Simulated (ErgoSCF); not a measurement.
# HF/cc-pVTZ run of CH3N (SMILES C=N)

Aim: the vertical ionisation energy of CH3N at HF/cc-pVTZ, from 2 runs. 

The calculation is run with ErgoSCF 3.8.

10 further runs of the same task are left out: 10 set aside as unsound or not needed.

**What was measured.**

NIST CCCBDB quotes, for the gas: dipole moment 2 D.

How close the calculation comes is told below.

### 1 The molecule

CH3N: 5 atoms, total charge 0, spin state singlet. SMILES: `C=N`. The shape is that of a PBE0-D4/def2-TZVP optimisation.

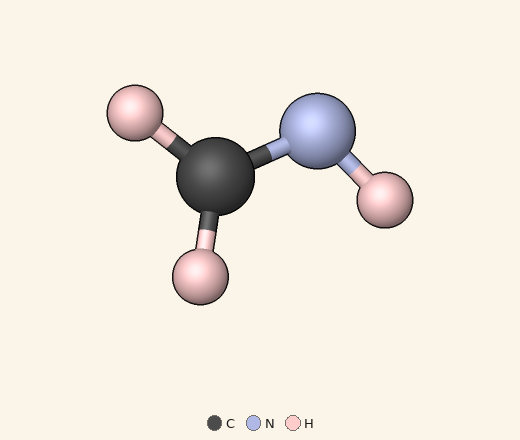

Viewed from a chosen angle; carbon dark grey, nitrogen light blue, hydrogen pink.

### 2 A single-point energy at HF/cc-pVTZ

Input file input.xyz:

```xyz
5
CH3N
C     -0.037200    -0.386500     0.038000
N      0.623200     0.654300    -0.225900
H     -1.090200    -0.400600     0.342700
H      0.457500    -1.356900    -0.036200
H      0.046700     1.489800    -0.118600
```

Input file ergo.in:

```
set_nthreads("env")
molecule "input.xyz"
charge = 0
scf.use_diagonalization = 1
scf.max_number_of_iterations = 120
scf.output_mulliken_pop = 1
tmpdir = "."
basis = "cc-pVTZ"
run "HF"
```

The basis set cc-pVTZ is read from a file made from the Basis Set Exchange's data (not shown).

Command:

```bash
$ ergo ergo.in
```

What it wrote (excerpt; [...] marks lines left out):

```text
[...]
INSC SCF_general constructor, number of basis functions: 102
[...]
INSC Energy   1 =         -7.53827419322
[...]
INDE E_LUMO =          0.14559830260
[...]
INSC Energy  14 =        -94.06781910269  ( diff     -0.000000000005315 )
[...]
RESC CONVERGED after  14 iterations.
RESC FINAL ENERGY:        -94.06781910269
[...]
INSC SCF: dipole_moment_x [atomic units] =      -0.79013680
INSC SCF: dipole_moment_y [atomic units] =      -0.21258205
INSC SCF: dipole_moment_z [atomic units] =       0.24287722
[...]
```

It took 80 s on 1 thread of Intel Xeon 6975P-C (Granite Rapids), shared host.

### 3 The doublet cation

Input file geom.xyz:

```xyz
5

C     -0.037200    -0.386500     0.038000
N      0.623200     0.654300    -0.225900
H     -1.090200    -0.400600     0.342700
H      0.457500    -1.356900    -0.036200
H      0.046700     1.489800    -0.118600
```

Input file ergo.in:

```
# single point, CH3N
set_nthreads(1)
scf.output_mulliken_pop = 1
scf.use_diagonalization = 1
spin_polarization = 1
charge = 1
scf.max_number_of_iterations = 120
tmpdir = "."
basis = "cc-pVTZ"
molecule "geom.xyz"
run "HF"
```

The basis set cc-pVTZ is read from a file made from the Basis Set Exchange's data (not shown).

Command:

```bash
$ ergo ergo.in
```

What it wrote:

```text
[...]
INSC SCF_general constructor, number of basis functions: 102
[...]
INSC Energy   1 =         -7.83289143469
[...]
INDE E_LUMO =         -0.26294005912
[...]
INSC Energy  20 =        -93.72711631170  ( diff     -0.000000000006764 )
[...]
RESC CONVERGED after  20 iterations.
RESC FINAL ENERGY:        -93.72711631170
RESC FINAL <S2> =          0.87379353716
[...]
INSC SCF: dipole_moment_x [atomic units] =      -0.04340512
INSC SCF: dipole_moment_y [atomic units] =       0.24829234
INSC SCF: dipole_moment_z [atomic units] =      -0.00500815
[...]
```

It took 2.9 min on 1 thread of Intel Xeon 6975P-C (Granite Rapids), shared host.

### 4 What came out

Level: HF/cc-pVTZ.

| quantity | value |
| --- | --- |
| singlet CH3N: total energy | -94.06782 Eh |
| singlet CH3N: dipole moment | 2.17 D |
| doublet cation: total energy | -93.72712 Eh |
| doublet cation: ⟨S²⟩ | 0.874 |
| vertical ionisation energy (to the doublet cation) | 9.271 eV |

The vertical ionisation energy comes to 9.27 eV (214 kcal/mol). Mulliken charges (singlet CH3N) run from -0.29 on N2 to +0.16 on H5; they depend strongly on the basis. At HF/cc-pVTZ: Experiment gives 2.00 D for the dipole moment (NIST CCCBDB), so the computed value is 0.17 D (8 %) too high. ⟨S²⟩ (doublet cation) is 0.87 where a pure doublet has 0.75: the reference is spin-contaminated.
